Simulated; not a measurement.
# The substitutional impurity Na_Ca in CaO (Fm-3m) at charge 0, part 2 of 2

Aim: the structure, spin and electronic states of Na_Ca in CaO (Fm-3m) with charge 0. The model is a cell of 54 host atoms with 1 Ca taken out and 1 Na put in.

Plane-wave PAW DFT, r2SCAN; relaxation and single points of a defect supercell.

So far: The starting structure; Relaxing the atoms, r2SCAN.

### 3. Single point

Level of this step: plane-wave PAW DFT, r2SCAN; single point of a neutral defect supercell on the structure relaxed with r2SCAN; PAW set soft_1.

The relaxed structure is kept and the sampling changed to a 2×2×2 shifted mesh. This run also reports how far each state near the gap is spread, and the spin density at the nuclei.

The sampling is now a 2×2×2 shifted mesh.

Contents of q0_M1.point/input.yaml:

```yaml
crystal:
  checkpoint: "../q0_M1.relax.run"
  host: checkpoint
basis:
  ecutwfc: 500
  xc_grid: 2
hamiltonian:
  xc: r2scan
  pseudopotentials: { kind: paw, paw: { folder: soft_1 } }
kpoints:
  mp_grid: { grid: [2, 2, 2], shift: [0.5, 0.5, 0.5] }
magnetization:
  spin_polarized: true
  initial_magnetization: 1
  spin_locking: { lock_magnetization: hard }
scf:
  occupations: { method: fermi_dirac, width: 0.01 }
  max_iter: 80
output:
  forces: true
  eigenvalues: true
  charged_corrections:
    epsilon: 3.85
    static_epsilon: 16.67
    defect_position: [0.666667, 0.666667, 0.333333]
  eigenstates: { localisation: true }
  populations: true
  efg: {}
  band_densities: [{ bands: [v1, v1] }, { bands: [c1, c1] }]
  write_density: true
  write_potential: true
  volumetric_format: npy
checkpoint:
  read: "../q0_M1.relax.run"
  write: "../q0_M1.point.run"
  compress: false
  write_wavefunctions: false
  write_every: 100000
```

Launch:

```sh
$ dft run input.yaml --threads 8 --pin off --max-ram 15073MiB --backend cpu --events-out ev --progress --plain --runs-dir out
```

Numbers of over 12 decimals in the logs are rounded to 6 here.

Log:

```text
[...]
crystal.checkpoint: the structure is that of <dir>, a `relax` run, at its step 4: its result, under r2scan at a charge of 0 e; 54 atoms read, 0 with a starting moment; crystal.structure_sha256 for this input is
[...]
Crystal: 54 atoms, lattice volume = 744.345 Å³
Basis set: ecut = 500 eV, 18883 PW (Γ), exchange–correlation on 150×150×150 points (8 copies of the dense FFT grid, shifted against one another)
Bands: 270, of which v1, the nominal top of the filled ones, is band 216 counted from 1 (215 counted from 0)
Symmetry: 1 space group operations
[...]
k-points: 4 of 8 (time reversal used)
[...]
Stability of the state it starts from, as read at its close in the collinear treatment: not read, because the mixer in use, unlike msr1, does not test its closes by its own steps (another_mixer); its run was given moments
Starting moments: Σ|m| = 1 μB on 54 of 54 sites; this step starts from the density that it was given
[...]
SCF iter   1: F=—  HF=-64302.614735 eV  |F-HF|=—  |Δ(HF+E_count)|=         —  Δρ=2.42e-3 (↑3.72e-4 ↓2.42e-3)  dr2=1.97e-2  dr2_τ=2.89e-4  dr2_m=9.76e-3  M=1.000 μB ∫|m|=1.219 μB  β_m=1.20  ethr=4.33e-6  ⟨swp⟩=18.0  Hψ=21835  notcnv=0  defer=48
[...]
spin=Collinear: Kerker preconditioning applied to the charge; magnetization (m = ρ↑ − ρ↓) channel mixes plain (no charge-response kernel on spin).
SCF iter   2: F=—  HF=-64302.620388 eV  |F-HF|=—  |Δ(HF+E_count)|=   5.65e-3  Δρ=1.31e-3 (↑8.83e-4 ↓1.31e-3)  dr2=1.57e-2  dr2_τ=8.96e-5  dr2_m=4.16e-4  M=1.000 μB ∫|m|=1.217 μB  β_m=1.20  ethr=4.33e-6  ⟨swp⟩=2.4  Hψ=3741  notcnv=0  defer=292  κ⁻¹=1.0e0(r=1)
[...]
SCF iter  11: F=-64302.624517 eV  HF=-64302.624517 eV  |F-HF|=2.32e-8  |Δ(HF+E_count)|=   9.42e-8  Δρ=1.07e-6 (↑1.02e-6 ↓1.07e-6)  dr2=1.42e-8  dr2_τ=6.02e-10  dr2_m=3.07e-10  M=1.000 μB ∫|m|=1.213 μB  ethr=1.78e-11  ⟨swp⟩=7.0  Hψ=9936  notcnv=0
SCF 1 converged in 11 iterations: F = -64302.624517 eV  dr2 = 1.42e-8
[...]
this state was not tested for a lower state beside it, because the mixer in use, unlike msr1, does not test its closes by its own steps (another_mixer; see scf.mixing.algorithm and scf.lower_state_search)
SCF converged after 11 iterations
Magnetization: 1.0000 μB (216.0000 up, 215.0000 down)
Absolute magnetization: 1.2136 μB (∫|ρ↑−ρ↓|, with the PAW one-centre terms)
[...]
Per-site moments (μB) at R_I (Å): [(-0.00136504, 0.954923), (0.036478, 0.986950), (-0.00104576, 0.986950), [... 51 left out ...]
Free energy (F): -64302.624517 eV
[...]
Internal energy: -64302.619552 eV  (E = F + TS)
E sigma→0 (E₀):  -64302.622034 eV
Entropy (-TS):   -0.004965 eV (-0.092 meV/atom)
Fermi energy:    7.086206 (↑ 9.422899, ↓ 7.081955) eV
[...]
--- Forces (eV/Å), atoms counted from 1 ---
  atom   1  Ca    -0.00200056     0.00838799    -0.00621659
  atom   2  O     -0.00236555    -0.00258751     0.01306761
  [... 18 atoms left out ...]
  atom  21  Ca    -0.00262342     0.01423439    -0.00617148
  [... 6 atoms left out ...]
  atom  28  O      0.01831656    -0.00345608     0.02450685
  [... 3 atoms left out ...]
  atom  32  O      0.01440745    -0.01255507     0.01037050
  atom  33  Ca     0.00847740     0.01603257    -0.02543508
  atom  34  O     -0.00774128    -0.01971089    -0.00196862
  atom  35  Ca     0.00145448    -0.00151973    -0.03265929
  [... 8 atoms left out ...]
  atom  44  O      0.01380908     0.01238851     0.01351404
  [... 1 atom left out ...]
  atom  46  O     -0.02054269    -0.01113303    -0.01326905
  [... 3 atoms left out ...]
  atom  50  O     -0.00683677    -0.01635481    -0.02528715
  atom  51  Na    -0.00238526     0.00596663     0.00147114
  [... 3 atoms left out ...]
  max |Σ_I F_I| component: 3.69e-2 eV/Å
--- PAW observables at the nuclei: V_zz in 10²¹ V/m², potentials from the cell's mean, atoms counted from 1 ---
  [... 40 lines on atoms farther from the defect left out ...]
  atom  21  Ca V_zz =    -0.411491   η = 0.4344   by run symmetry: allowed
            electrostatic potential = -2216.501206 V   contact ρ = 41613.982484 e/Å³   contact ρ_s (e/Å³): all electrons -0.040804, valence -0.041945
  [... 12 lines on atoms farther from the defect left out ...]
  atom  28  O  V_zz =    -0.942243   η = 0.8753   by run symmetry: allowed
[...]
atom  32  O  V_zz =    -0.883891   η = 0.8332   by run symmetry: allowed
[...]
atom  33  Ca V_zz =    -0.384986   η = 0.3629   by run symmetry: allowed
[...]
atom  34  O  V_zz =    -0.891615   η = 0.8330   by run symmetry: allowed
[...]
atom  35  Ca V_zz =    -0.428992   η = 0.4968   by run symmetry: allowed
[...]
atom  44  O  V_zz =    -0.891776   η = 0.8497   by run symmetry: allowed
[...]
atom  46  O  V_zz =    -0.859449   η = 0.8294   by run symmetry: allowed
[...]
atom  50  O  V_zz =    -0.943332   η = 0.8714   by run symmetry: allowed
[...]
atom  51  Na V_zz =    -0.022564   η = 0.8351   by run symmetry: allowed
[...]
--- Band table (eV; the first three rows and the last of 8) ---
[...]
[... further k-points left out ...]
--- Löwdin populations: 54 sites ---
  site symbol       q [e]    m [muB]
     0     Ca      8.3339    -0.0020
     1      O      7.3483     0.0384
  [... 18 atoms left out ...]
    20     Ca      8.3309    -0.0017
  [... 6 atoms left out ...]
    27      O      7.3275     0.0711
  [... 3 atoms left out ...]
    31      O      7.3300     0.0664
    32     Ca      8.3306    -0.0018
    33      O      7.3299     0.0669
    34     Ca      8.3306    -0.0017
  [... 8 atoms left out ...]
    43      O      7.3297     0.0672
  [... 1 atom left out ...]
    45      O      7.3308     0.0650
  [... 3 atoms left out ...]
    49      O      7.3276     0.0709
    50     Na      8.3248    -0.0042
  [... 3 atoms left out ...]
  spilling = 0.017796 (of n_electrons = 431.000000)
--- Band densities, each state counted as filled ---
  window                                       electrons  max residual (eV)  cut levels
  bands: [v1, v1]                    1.000000 + 1.000000             2.2e-5           0
  bands: [c1, c1]                    1.000000 + 1.000000             1.1e-4           0
```

Run time: 4.1 min. Hardware: 8 threads of Arm Neoverse N1, shared host; peak memory 8.7 GiB.

Reading the cycles: dr2 is the Hartree energy of the density residual (eV), the measure of convergence; HF is the Harris–Foulkes estimate of the energy, which meets the free energy F at convergence.

Under r2SCAN at a 2×2×2 shifted mesh the largest force component on this structure is 0.04 eV/Å.

From eigenstates.tsv, first k-point; energies on the run's zero. The participation number counts the atoms that a state is spread over, of 54; bands count from 0.

```
spin  band  energy (eV)  occupation  participation  largest share on  share
down   208        6.852        1.00           20.9               O32   0.09
down   209        6.854        1.00           20.2               O50   0.10
down   210        6.888        1.00           21.2               O32   0.06
down   211        6.907        1.00           16.5               O32   0.12
down   212        6.911        1.00           16.0               O28   0.14
down   213        6.993        1.00           28.9               O50   0.05
down   214        7.175        0.00           26.5               O32   0.06
down   215        7.178        0.00           26.0               O28   0.07
down   216       12.000        0.00           43.8               Ca5   0.03
down   217       12.017        0.00           43.6               Ca9   0.03
down   218       12.019        0.00           43.7               Ca3   0.03
  up   210        6.782        1.00           20.5               O28   0.08
  up   211        6.795        1.00           15.9               O28   0.14
  up   212        6.796        1.00           15.9               O46   0.13
  up   213        6.955        1.00           30.1               O50   0.04
  up   214        7.068        1.00           29.4               O28   0.04
  up   215        7.070        1.00           29.4               O32   0.04
  up   216       12.002        0.00           43.8               Ca5   0.03
  up   217       12.018        0.00           43.6               Ca9   0.03
  up   218       12.020        0.00           43.7               Ca3   0.03
  up   219       12.511        0.00           42.6              Ca11   0.04
  up   220       12.513        0.00           42.8              Ca11   0.04
```

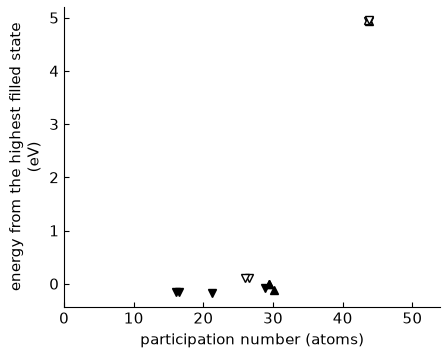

States next to the filling edge at the first k-point: energy against spread. Filled marks are occupied, open marks empty; triangles up and down are the spins.

Valence electrons by atom (Löwdin), nearest atoms first, with the excess over far atoms of the same element, which can also hold differences between inequivalent host sites (the log counts sites from 0):

```csv
atom,distance from the centre (Å),electrons,excess
Na51,0.00,8.325,-
O32,2.47,7.330,-0.017
O34,2.48,7.330,-0.017
O28,2.48,7.327,-0.019
O46,2.48,7.331,-0.016
O44,2.48,7.330,-0.017
O50,2.48,7.328,-0.019
Ca35,3.35,8.331,-0.004
```

The largest moments in the atoms' spheres: O6 0.07, O28 0.07, O50 0.07, O44 0.06, O34 0.06, O32 0.06 μB.

Isotropic hyperfine couplings from the contact spin densities (Fermi contact term with core polarisation, no dipolar part), the largest:

```
atom  isotope  distance from the centre (Å)  contact spin density (e/Å³)  A (MHz)
Na51     23Na                          0.00                      -0.0381     -6.7
  O6      17O                          7.19                       0.0671     -6.0
 O28      17O                          2.48                       0.0588     -5.3
 O50      17O                          2.48                       0.0586     -5.3
 O44      17O                          2.48                       0.0555     -5.0
 O34      17O                          2.48                       0.0553     -5.0
 O32      17O                          2.47                       0.0548     -4.9
 O46      17O                          2.48                       0.0537     -4.8
 O12      17O                          5.36                       0.0357     -3.2
 O18      17O                          5.36                       0.0356     -3.2
```

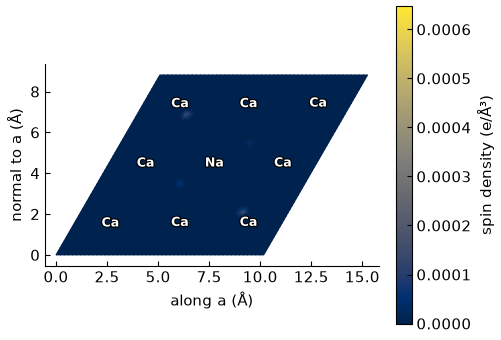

Spin density in the ac plane at fractional y = 0.667, through the centre, with atoms of Ca and Na within 0.45 Å of it.

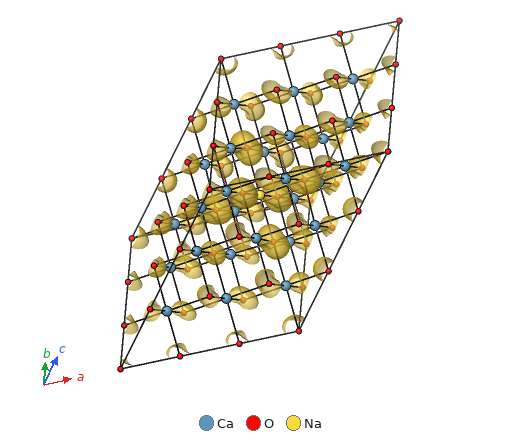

Surface of spin density = 0.0066 e/Å³, which holds about 70 % of the integral of its size. Bonds to atoms that aren't drawn are left out.

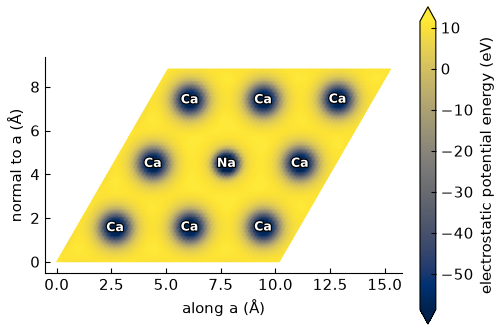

Electrostatic potential energy in the ac plane at fractional y = 0.667, through the centre, with atoms of Ca and Na within 0.45 Å of it. With pseudopotentials it is smooth inside the atoms' cores, unlike the true potential.

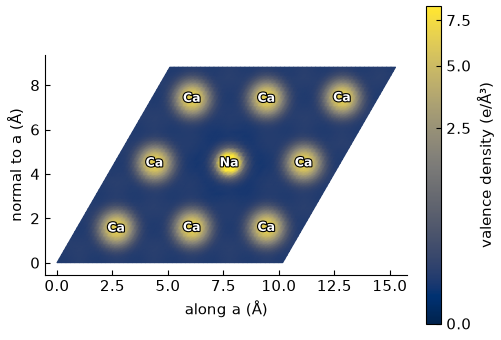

Valence density in the ac plane at fractional y = 0.667, through the centre, with atoms of Ca and Na within 0.45 Å of it. It is the smooth field of the valence electrons, not physical close to the nuclei. The colour scale is stretched toward low values.

From the caveats of place-levels on the r2SCAN run of this state at a 2×2×2 shifted mesh, each cut to its opening words:

- charge 0 (1 μB): its alignment with the host at atomic sites is doubtful: the cell is too small to show whether the defect's potential has decayed: take a larger one
- charge 0 (1 μB): flagged: stability check not made

### 4. Outcome

| Item | Value |
| --- | --- |
| charge | 0 |
| total moment | 1.00 μB, locked in the input |
| energy gained in the first finished relaxation of this state as set up | 0.79 eV, from the randomly displaced start |
| largest displacement from the ideal sites | 0.08 Å |
| neighbours of Na51 | O 2.47, O 2.48, O 2.48, O 2.48, O 2.48, O 2.48 Å |
| move of Na51 off its site | 0.00 Å |
| states at the filling edge | filled in part |
| largest moment in an atom's sphere | 0.07 μB on O6; 2 others come within a tenth of that |

In words: At charge 0 the cell relaxes by 0.79 eV from its start (a figure that depends in part on that start) in its first finished relaxation; after the last one (r2SCAN) atoms stand up to 0.08 Å from the ideal sites. place-levels (r2SCAN) holds charge 0 at 1 μB, and puts (+1/0) at 0.00 eV (with band filling) and (0/−1) at 0.04 eV above the valence top, with a gap of 4.20 eV. The energy fell by 0.786 eV from the randomly displaced start; against the sites as typed, O50 ends farthest off, by 0.08 Å, once the mean shift is taken out. Under r2SCAN at a 2×2×2 shifted mesh, some levels at the filling edge are filled in part, under a smearing of 0.01 eV. Under r2SCAN the spin or a carrier reads as spread out; as far as it is, those hyperfine couplings shrink as the cell grows and aren't those of a centre alone. What this leaves open: r2SCAN makes the gap too small and tends to spread out bound carriers.

[Logs are printed without paths, hosts, clocks, repeated set-up lines and the standing remarks that a program may print on its own settings, such as how far it seeks lower states.]

[Hosts, paths, dates, database ids (printed as entryN), source tags and the programs' standing remarks are cut or masked in the printed files.]

[A defect's name tells the site on which it was built; relaxed atoms can leave that site.]

[For some hosts the program warned that the k-mesh of the response run may be too coarse for force constants and the static dielectric constant; such warnings are not shown here.]
